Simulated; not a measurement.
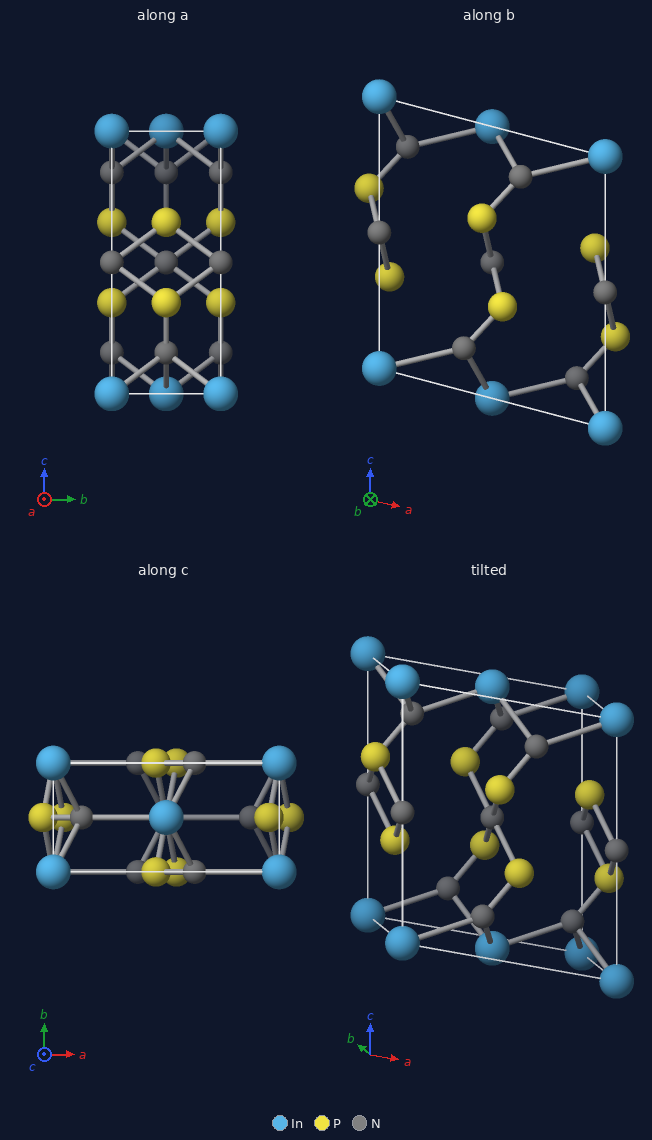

The image is a ball-and-stick drawing of a crystal, viewed along the a axis, along the b axis, along the c axis and slightly off an axis. The outline marks the conventional unit cell.

Lattice parameters: a = 6.720 Å, b = 3.132 Å, c = 7.816 Å, α = 90.00°, β = 104.84°, γ = 90.00°. Put a along x and b in the xy plane.

Write down what is shown as a POSCAR file, with free fractional coordinates to two decimals.

```
In P N
1.0
     6.720    0.000    0.000
     0.000    3.132    0.000
    -2.002    0.000    7.556
In P N
2 4 6
Direct
  0.00 0.00 0.00
  0.50 0.50 0.00
  0.95 0.50 0.65
  0.55 0.00 0.35
  0.45 0.00 0.65
  0.05 0.50 0.35
  0.00 0.00 0.50
  0.87 0.50 0.16
  0.63 0.00 0.84
  0.50 0.50 0.50
  0.37 0.00 0.16
  0.13 0.50 0.84
```

The initial geometry was a structure type filled with these elements by a generator (whether the compound takes this form wasn't checked). Earlier steps of the study may have refined or changed the cell and positions. It was run through an electronic-structure code as a DFT input.

The PBE single point behind this (6 atoms in its input) took 21 s (wall time) on one thread of Intel Xeon at 2.5 GHz (Skylake/Cascade Lake), with a peak memory of 0.43 GiB. The host was shared, and the program was a development build.
